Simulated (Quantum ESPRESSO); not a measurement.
# Magnetism of MnO against volume

MnO (space group Fm3̄m, No. 225); a = 4.445 Å. Three magnetic states were followed over a range of volumes, computed with PBE+U in Quantum ESPRESSO (a plane-wave cutoff of 544 eV and 10 × 10 × 10 k-points), with U = 4 eV on Mn d; the cell was scaled and nothing relaxed.

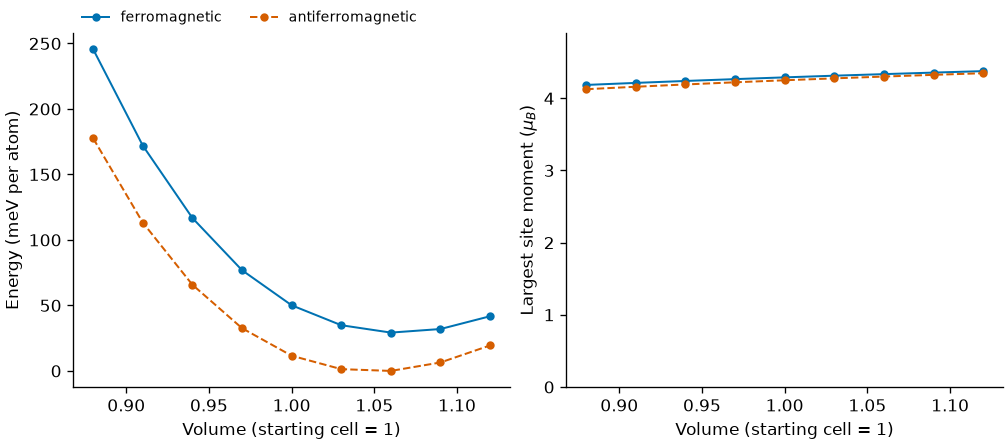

In the antiferromagnetic state all 6 magnetic neighbours at 4.45 Å are antiparallel. Of the states tried, the antiferromagnetic one is lowest at every volume. In the antiferromagnetic state the largest moment grows from 4.13 to 4.35 μB as the cell expands from 0.88 to 1.12. A run without spin lies far above, by 2219 meV per atom in the starting cell, and isn't drawn. The measured Néel temperature is about 118 K (arXiv:1410.6377), though the pattern of that order isn't compared here.

Measured cost of this study's runs, whether or not they are used above (Quantum ESPRESSO's pw.x, SCF, MnO, cutoff 544.2 eV), all on 4 MPI ranks of Intel Xeon at 2.60GHz (Ice Lake), shared host:

| level | atoms | k-mesh | runs | wall time |
| --- | --- | --- | --- | --- |
| PBE+U, spin-polarised | 2 | 10×10×10 | 9 | 6.1 to 6.9 s each |
| PBE+U, spin-polarised | 4 | 10×10×5 | 9 | 19 to 24 s each |
| PBE+U | 2 | 10×10×10 | 9 | 3.5 to 4.3 s each |

[This study's Quantum ESPRESSO runs used version 7.5.]
